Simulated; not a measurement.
## Run report: C2H6AlFO2, molecular dynamics (part 1 of 2)

C2H6AlFO2, computed with RKS revPBE/def2-SVP.

The geometry comes from this level: PBE0-D4/def2-TZVP. Figures and captions count atoms from 1; the log counts them from 0 in places.

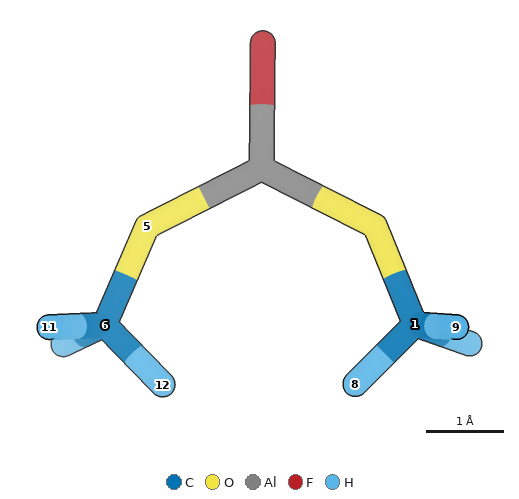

The input geometry (stick view, seen at a tilt; atoms are numbered from 1 in the order of the input). Sticks mark near contacts. Bond lengths as drawn: Al–F 1.64 Å, Al–O 1.67 Å, C–H 1.09 to 1.10 Å and C–O 1.40 Å.

## Input
```yaml
crystal:
  periodic: [false, false, false]
  atoms:
    - {symbol: C, position_ang: [-1.234701, -1.590592, 0.559447]}
    - {symbol: O, position_ang: [-1.271360, -0.286897, 1.055322]}
    - {symbol: Al, position_ang: [-0.478035, 1.168663, 0.858954]}
    - {symbol: F, position_ang: [-0.993779, 2.425802, 1.774840]}
    - {symbol: O, position_ang: [0.791652, 1.461471, -0.183716]}
    - {symbol: C, position_ang: [1.572030, 0.794032, -1.128022]}
    - {symbol: H, position_ang: [-1.051493, -2.297060, 1.375357]}
    - {symbol: H, position_ang: [-0.452827, -1.736280, -0.195585]}
    - {symbol: H, position_ang: [-2.196533, -1.844939, 0.102735]}
    - {symbol: H, position_ang: [2.625329, 0.821809, -0.831073]}
    - {symbol: H, position_ang: [1.483355, 1.285510, -2.102167]}
    - {symbol: H, position_ang: [1.283262, -0.256619, -1.251893]}
basis:
  gaussian: {orbitals: def2-SVP}
hamiltonian: {xc: {name: revPBE}}
md: {timestep: 0.5 fs, n_steps: 20, ensemble: nvt_langevin, temperature: 1000, initial_velocities: maxwell_boltzmann, friction: 0.01, seed: 307}
```

Launch command:
```bash
dft run in.yaml --threads 4 --pin off --events-out ev --progress --plain --max-ram 10444MiB
```

## Output
```
Functional definition: revPBE
  name "revPBE"
  cite "Zhang & Yang, Phys. Rev. Lett. 80, 890 (1998) doi:10.1103/PhysRevLett.80.890"
  cite "Perdew, Burke & Ernzerhof, Phys. Rev. Lett. 77, 3865 (1996) doi:10.1103/PhysRevLett.77.3865"
  parameter kappa = 1.245
  parameter beta = 0.06672455060314922
  exchange = pbe_x(kappa = kappa, mu = beta*pi^2/3)
  correlation = pbe_c(beta = beta)
1291 factors; their error is unknown
mean field evaluation 1: about -15555.9571 eV, gradient 8.4e1 eV
mean field evaluation 2: about -15516.1998 eV, gradient 1.6e2 eV
mean field evaluation 4: about -15570.0247 eV, gradient 1.0e1 eV
mean field evaluation 8: about -15570.2113 eV, gradient 1.6e-1 eV
mean field evaluation 16: about -15570.1523 eV, gradient 1.4e-4 eV
mean field -15570.15228656 eV, -572.1925427026 hartree, gradient 6.8e-5 eV, S^2 0.000000; 0 other end points of the search recorded, 0 dependent functions left out
the calculation of the forces begins
reference -15570.15233829 eV, -572.1925446040 hartree; 28, 28 occupied and 90, 90 virtual orbitals, 1291 factors
md step     0: t =     0.00 fs  T =   916.7 K  F+E_penalty+E_count = -15570.15228656 eV  E_kin = 1.421860 eV  (29 SCF iters)
these checks for a lower state are left out or cut short: starts, cluster_reference, orbital_swaps, neighbouring_geometries, increment
1291 factors; their error is unknown
mean field -15570.15799540 eV, -572.1927524990 hartree, gradient 1.1e-5 eV, S^2 0.000000; 0 other end points of the search recorded, 0 dependent functions left out
[... from here on the field's lines of each further geometry are left out, up to the last ...]
md step     1: t =     0.50 fs  T =   888.4 K  F+E_penalty+E_count = -15570.15799540 eV  E_kin = 1.378075 eV  (30 SCF iters)
md step     2: t =     1.00 fs  T =   840.8 K  F+E_penalty+E_count = -15570.08968871 eV  E_kin = 1.304158 eV  (30 SCF iters)
md step     3: t =     1.50 fs  T =   818.7 K  F+E_penalty+E_count = -15569.96621112 eV  E_kin = 1.269871 eV  (30 SCF iters)
md step     4: t =     2.00 fs  T =   699.7 K  F+E_penalty+E_count = -15569.80979838 eV  E_kin = 1.085255 eV  (30 SCF iters)
md step     5: t =     2.50 fs  T =   555.7 K  F+E_penalty+E_count = -15569.65432499 eV  E_kin = 0.861939 eV  (31 SCF iters)
md step     6: t =     3.00 fs  T =   467.1 K  F+E_penalty+E_count = -15569.51981848 eV  E_kin = 0.724605 eV  (31 SCF iters)
md step     7: t =     3.50 fs  T =   399.8 K  F+E_penalty+E_count = -15569.40924566 eV  E_kin = 0.620136 eV  (31 SCF iters)
md step     8: t =     4.00 fs  T =   372.2 K  F+E_penalty+E_count = -15569.34065768 eV  E_kin = 0.577387 eV  (31 SCF iters)
md step     9: t =     4.50 fs  T =   350.6 K  F+E_penalty+E_count = -15569.32098341 eV  E_kin = 0.543805 eV  (31 SCF iters)
md step    10: t =     5.00 fs  T =   371.2 K  F+E_penalty+E_count = -15569.34174878 eV  E_kin = 0.575801 eV  (31 SCF iters)
md step    11: t =     5.50 fs  T =   393.2 K  F+E_penalty+E_count = -15569.40144976 eV  E_kin = 0.609916 eV  (31 SCF iters)
md step    12: t =     6.00 fs  T =   441.9 K  F+E_penalty+E_count = -15569.48860223 eV  E_kin = 0.685488 eV  (31 SCF iters)
md step    13: t =     6.50 fs  T =   517.5 K  F+E_penalty+E_count = -15569.58445199 eV  E_kin = 0.802759 eV  (31 SCF iters)
md step    14: t =     7.00 fs  T =   608.1 K  F+E_penalty+E_count = -15569.67240887 eV  E_kin = 0.943276 eV  (31 SCF iters)
md step    15: t =     7.50 fs  T =   645.1 K  F+E_penalty+E_count = -15569.73692371 eV  E_kin = 1.000595 eV  (32 SCF iters)
md step    16: t =     8.00 fs  T =   704.9 K  F+E_penalty+E_count = -15569.76910142 eV  E_kin = 1.093379 eV  (32 SCF iters)
md step    17: t =     8.50 fs  T =   729.0 K  F+E_penalty+E_count = -15569.76643307 eV  E_kin = 1.130758 eV  (32 SCF iters)
md step    18: t =     9.00 fs  T =   767.3 K  F+E_penalty+E_count = -15569.73230195 eV  E_kin = 1.190245 eV  (30 SCF iters)
md step    19: t =     9.50 fs  T =   710.2 K  F+E_penalty+E_count = -15569.68660938 eV  E_kin = 1.101594 eV  (32 SCF iters)
the calculation of the forces begins
reference -15569.66492004 eV, -572.1746323135 hartree; 28, 28 occupied and 90, 90 virtual orbitals, 1291 factors
1291 factors; their error is unknown
mean field evaluation 192: about -15569.6649 eV, gradient 1.2e-2 eV
mean field -15569.66486759 eV, -572.1746303862 hartree, gradient 1.8e-5 eV, S^2 0.000000; 1 other end points of the search recorded, 0 dependent functions left out
the calculation of the forces begins
reference -15569.66492004 eV, -572.1746323135 hartree; 28, 28 occupied and 90, 90 virtual orbitals, 1291 factors
md step    20: t =    10.00 fs  T =   684.0 K  F+E_penalty+E_count = -15569.66486759 eV  E_kin = 1.060944 eV  (30 SCF iters)
```

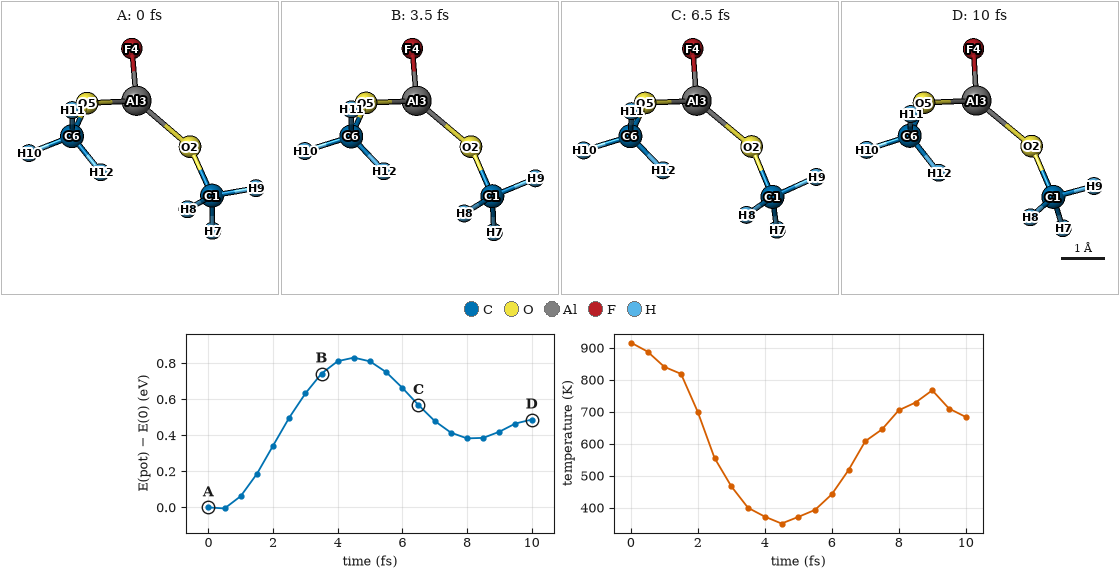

Frames of the molecular dynamics (ball-and-stick, seen at a tilt) above the curves, on which the letters mark them. The trajectory kept here has 21 frames over 10 fs. The temperature starts at 917 K, ranges from 351 to 917 K and averages 598 K over the second half. The potential energy ends 0.487 eV above its first value. After an unweighted best fit of the last frame on the first, the root-mean-square displacement is 0.13 Å, and H7 has moved furthest (0.24 Å).

```
Total energy: -15569.66492004 eV, -572.1746323135 hartree
Atom 0 at    -1.278300    -1.624404     0.654318 Å, force    -0.868809     1.097506    -0.623518 eV/Å
Atom 1 at    -1.305911    -0.293313     1.034157 Å, force     0.444056     0.437608     0.658585 eV/Å
Atom 2 at    -0.469841     1.165551     0.860686 Å, force     0.508899     0.384366    -0.212954 eV/Å
Atom 3 at    -1.010448     2.402578     1.860796 Å, force     0.112891    -0.036072    -0.160899 eV/Å
Atom 4 at     0.857341     1.485014    -0.188983 Å, force     0.212121    -0.018515    -0.828981 eV/Å
Atom 5 at     1.619380     0.799671    -1.235432 Å, force    -1.406984    -1.479589     5.259975 eV/Å
Atom 6 at    -1.322194    -2.329624     1.441262 Å, force     0.167399    -1.002960     1.930007 eV/Å
Atom 7 at    -0.492194    -1.924965    -0.002922 Å, force     1.430461    -0.218974    -0.938818 eV/Å
Atom 8 at    -2.191777    -1.773917     0.121741 Å, force    -1.354068    -0.660602    -1.043361 eV/Å
Atom 9 at     2.656814     0.878882    -0.988264 Å, force     1.469188    -0.103746     0.491589 eV/Å
Atom 10 at     1.534495     1.196880    -2.155930 Å, force    -1.007105     1.911793    -4.006079 eV/Å
Atom 11 at     1.302215    -0.256978    -1.199770 Å, force     0.291951    -0.310816    -0.525547 eV/Å
Dipole moment:     0.241239    -0.531836    -0.443201 e Å
```

## Trajectory as extended XYZ (Å, eV, eV/Å), 21 frames, from step=0 to step=20
```
12
Properties=species:S:1:pos:R:3:forces:R:3 step=0 time_fs=0.0 energy=-15570.15229 temperature=916.7
C    -1.2347   -1.5906    0.5594   -0.0102   0.3288   0.1244
O    -1.2714   -0.2869    1.0553   -0.4685  -0.4074   0.2780
Al   -0.4780    1.1687    0.8590    0.0282  -0.0773  -0.0526
F    -0.9938    2.4258    1.7748   -0.3643   0.8880   0.6464
O     0.7917    1.4615   -0.1837    0.4762   0.3923  -0.2899
C     1.5720    0.7940   -1.1280   -0.1966   0.1688   0.2370
H    -1.0515   -2.2971    1.3754    0.0887  -0.4866   0.4223
H    -0.4528   -1.7363   -0.1956    0.4027  -0.1875  -0.4295
H    -2.1965   -1.8449    0.1027   -0.5374  -0.2400  -0.2758
H     2.6253    0.8218   -0.8311    0.6440  -0.0189   0.0905
H     1.4834    1.2855   -2.1022    0.0179   0.2351  -0.6059
H     1.2833   -0.2566   -1.2519   -0.0807  -0.5952  -0.1449
12
Properties=species:S:1:pos:R:3:forces:R:3 step=1 time_fs=0.5 energy=-15570.15799 temperature=888.4
C    -1.2374   -1.5918    0.5627    0.5576  -0.1121   0.3142
O    -1.2739   -0.2870    1.0523   -0.3291  -0.3071   0.3291
Al   -0.4772    1.1679    0.8581    0.0046  -0.0009   0.0001
F    -0.9944    2.4249    1.7790   -0.3298   0.8046   0.5859
O     0.7939    1.4629   -0.1831    0.5462   0.4048  -0.4534
C     1.5744    0.7929   -1.1329   -0.2032   0.7486  -0.1980
H    -1.0571   -2.3086    1.4085   -0.1028   0.0339  -0.3061
H    -0.4314   -1.7473   -0.2009   -0.1674  -0.1260   0.0835
H    -2.2070   -1.8061    0.1041   -0.4765  -0.4680  -0.3117
H     2.6311    0.8365   -0.8322    0.4768  -0.1195   0.0147
H     1.4910    1.2865   -2.1360    0.0163  -0.0968   0.1573
H     1.2661   -0.2484   -1.2414    0.0074  -0.7614  -0.2156
12
Properties=species:S:1:pos:R:3:forces:R:3 step=2 time_fs=1.0 energy=-15570.08969 temperature=840.8
C    -1.2397   -1.5929    0.5660    0.9573  -0.4519   0.4464
O    -1.2768   -0.2877    1.0492   -0.1742  -0.1606   0.3902
Al   -0.4763    1.1674    0.8575   -0.0313   0.0523   0.0555
F    -0.9950    2.4243    1.7831   -0.2962   0.7232   0.5265
O     0.7962    1.4645   -0.1824    0.6235   0.4059  -0.6182
C     1.5764    0.7916   -1.1378   -0.1644   1.1666  -0.5666
H    -1.0619   -2.3186    1.4403   -0.2507   0.4290  -0.8990
H    -0.4118   -1.7583   -0.2058   -0.6368  -0.0684   0.4917
H    -2.2170   -1.7682    0.1056   -0.3959  -0.6931  -0.3331
H     2.6388    0.8501   -0.8339    0.2462  -0.2168  -0.0745
H     1.4980    1.2877   -2.1713    0.0053  -0.3872   0.8522
H     1.2497   -0.2443   -1.2317    0.1172  -0.7990  -0.2710
12
Properties=species:S:1:pos:R:3:forces:R:3 step=3 time_fs=1.5 energy=-15569.96621 temperature=818.7
C    -1.2419   -1.5943    0.5698    1.1922  -0.6921   0.5170
O    -1.2798   -0.2888    1.0462   -0.0124   0.0168   0.4616
Al   -0.4762    1.1670    0.8569   -0.0473   0.0916   0.0911
F    -0.9958    2.4237    1.7873   -0.2661   0.6489   0.4712
O     0.7986    1.4663   -0.1819    0.6930   0.3875  -0.7685
C     1.5785    0.7903   -1.1430   -0.0972   1.4194  -0.8423
H    -1.0682   -2.3263    1.4700   -0.3530   0.7077  -1.3575
H    -0.3942   -1.7690   -0.2090   -1.0143  -0.0213   0.8062
H    -2.2269   -1.7315    0.1078   -0.2901  -0.9123  -0.3450
H     2.6492    0.8618   -0.8369   -0.0429  -0.3059  -0.1723
H     1.5043    1.2888   -2.2070   -0.0106  -0.6256   1.4516
H     1.2344   -0.2440   -1.2234    0.2483  -0.7147  -0.3131
12
Properties=species:S:1:pos:R:3:forces:R:3 step=4 time_fs=2.0 energy=-15569.80980 temperature=699.7
C    -1.2437   -1.5961    0.5735    1.2349  -0.8403   0.5366
O    -1.2828   -0.2905    1.0437    0.1468   0.2214   0.5388
Al   -0.4767    1.1663    0.8565   -0.0431   0.1264   0.1099
F    -0.9964    2.4230    1.7917   -0.2378   0.5784   0.4174
O     0.8014    1.4679   -0.1815    0.7444   0.3567  -0.8913
C     1.5810    0.7891   -1.1485   -0.0476   1.5697  -1.0191
H    -1.0765   -2.3305    1.4970   -0.4119   0.8787  -1.6993
H    -0.3788   -1.7779   -0.2096   -1.2997   0.0041   1.0260
H    -2.2379   -1.6972    0.1104   -0.1224  -1.1174  -0.3342
H     2.6604    0.8718   -0.8404   -0.3265  -0.3841  -0.2674
H     1.5090    1.2909   -2.2410   -0.0211  -0.8143   1.9358
H     1.2210   -0.2454   -1.2164    0.3841  -0.5794  -0.3531
12
Properties=species:S:1:pos:R:3:forces:R:3 step=5 time_fs=2.5 energy=-15569.65432 temperature=555.7
C    -1.2450   -1.5978    0.5772    1.0512  -0.9361   0.5075
O    -1.2855   -0.2926    1.0415    0.2957   0.4473   0.6192
Al   -0.4772    1.1656    0.8561   -0.0327   0.1546   0.1208
F    -0.9968    2.4222    1.7960   -0.2119   0.5132   0.3670
O     0.8043    1.4695   -0.1813    0.7746   0.3298  -0.9845
C     1.5834    0.7883   -1.1541   -0.0337   1.5918  -1.0906
H    -1.0848   -2.3318    1.5192   -0.4478   0.9698  -1.9300
H    -0.3665   -1.7854   -0.2047   -1.4827   0.0127   1.1301
H    -2.2516   -1.6671    0.1125    0.1593  -1.2964  -0.2733
H     2.6707    0.8804   -0.8441   -0.5690  -0.4519  -0.3502
H     1.5125    1.2926   -2.2699   -0.0322  -0.9435   2.2781
H     1.2087   -0.2486   -1.2096    0.5292  -0.3913  -0.3940
12
Properties=species:S:1:pos:R:3:forces:R:3 step=6 time_fs=3.0 energy=-15569.51982 temperature=467.1
C    -1.2458   -1.5997    0.5812    0.7110  -0.9701   0.4123
O    -1.2882   -0.2946    1.0396    0.4289   0.6550   0.6956
Al   -0.4778    1.1646    0.8560   -0.0048   0.1746   0.1107
F    -0.9974    2.4209    1.7999   -0.1917   0.4638   0.3279
O     0.8073    1.4712   -0.1814    0.7756   0.3046  -1.0507
C     1.5856    0.7880   -1.1599   -0.0098   1.4988  -1.0598
H    -1.0939   -2.3308    1.5352   -0.4592   0.9950  -2.0488
H    -0.3577   -1.7920   -0.1960   -1.5880   0.0124   1.1591
H    -2.2670   -1.6420    0.1138    0.5097  -1.4493  -0.1779
H     2.6811    0.8886   -0.8463   -0.8153  -0.5178  -0.4399
H     1.5151    1.2924   -2.2928   -0.0430  -1.0180   2.5018
H     1.1975   -0.2538   -1.2033    0.6867  -0.1491  -0.4304
```

The run behind this (12 atoms in its input) needed 10 s of wall time on 4 threads of AMD EPYC 9R45. The host was shared, and the program was a development build.
